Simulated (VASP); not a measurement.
# Bands of VSe₂ along high-symmetry lines by spin

VSe₂ in the trigonal space group P3̄m1, a = 3.471 Å and c = 6.433 Å. Computed with PBEsol in VASP (10 × 10 × 5 k-points). The cell of 3 atoms carries a moment of 0.85 μB. Zero is the Fermi level, the same for both spins.

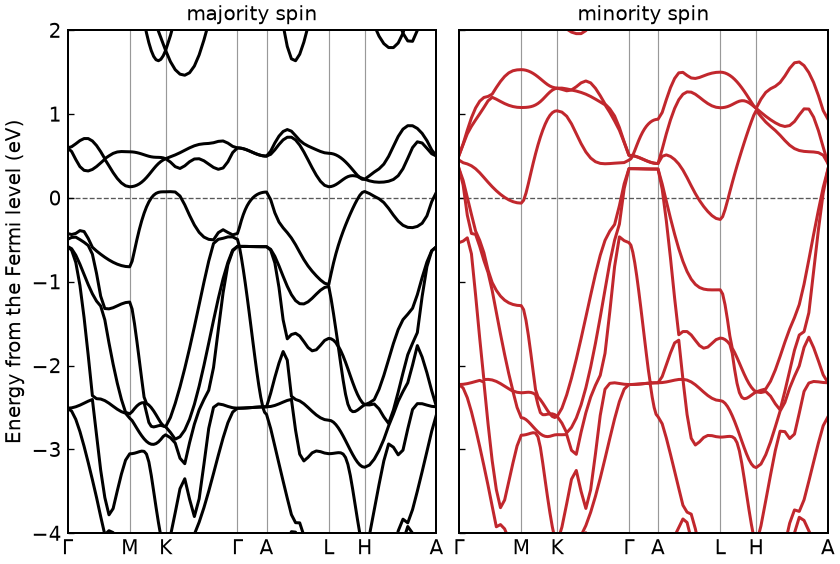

One majority band crosses the Fermi level. Three minority bands cross the Fermi level. The bands are those of this one magnetic state; whether another order of the moments lies lower isn't tested here. The run leaves out spin–orbit coupling, which splits some of these bands by up to a few tenths of an eV.

Run time: 40 s on 4 MPI ranks of Intel Xeon 6975P-C (Granite Rapids), shared host (VASP, SCF and bands, PBEsol, spin-polarised, VSe2, 3 atoms, k-mesh 10×10×5, cutoff 400 eV).
